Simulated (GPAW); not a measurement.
# Real and imaginary parts of ε for GaN

GaN (space group F4̄3m, No. 216); a = 4.507 Å. The run used LDA in GPAW, in the random-phase approximation with local fields, on a mesh of 18 × 18 × 18 k-points, with Lorentzian lines of 0.20 eV full width, widened afterwards by a Gaussian of 0.40 eV to dampen the ripples of the k-mesh.

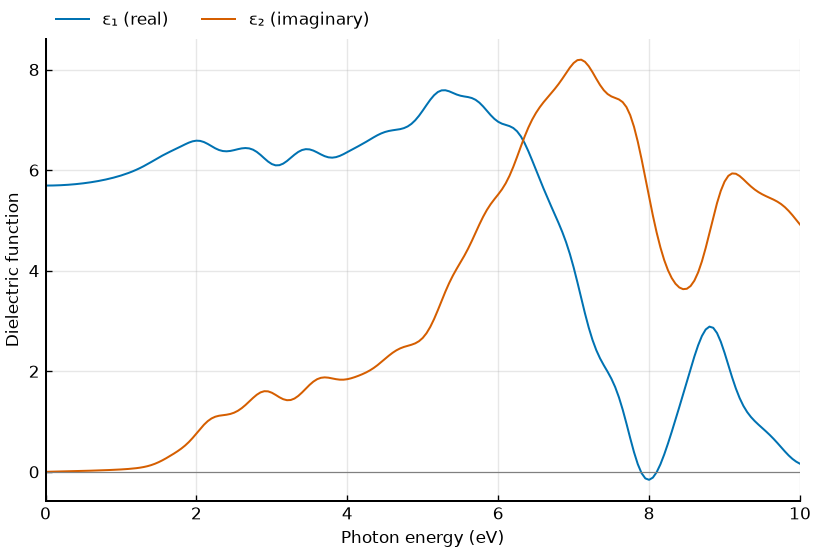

The curve of ε₁ starts from ε∞ = 5.69, which gives a refractive index of 2.39 for light well below the gap. ε₂ is largest at 7.1 eV, where it reaches 8.20, with a further clear peak at 9.1 eV. ε₁ dips below zero between 7.9 and 8.1 eV. The smallest vertical gap on the mesh is 1.75 eV.

Small bumps, above all near the onset, can be left over from the k-mesh. Excitons are missing, so measured absorption is stronger near its onset. LDA as a rule gives too small a gap, so direct absorption probably starts at a higher energy in the real crystal.

Unless a measurement is named, the values are calculated.

Measured cost of this study's runs, whether or not they are used above (GPAW, LDA, GaN, 2 atoms, cutoff 450 eV), all on 1 thread of Arm Neoverse V2, shared host:

| run | k-mesh | local-field cutoff | wall time |
| --- | --- | --- | --- |
| SCF | 9×9×9 | – | 2.8 s |
| states at fixed density | 18×18×18 | – | 21 s |
| dielectric function | 18×18×18 | 120 eV | 5.2 s |

Each time is that of one step. Some steps read the files of earlier runs, which need not all be listed here.
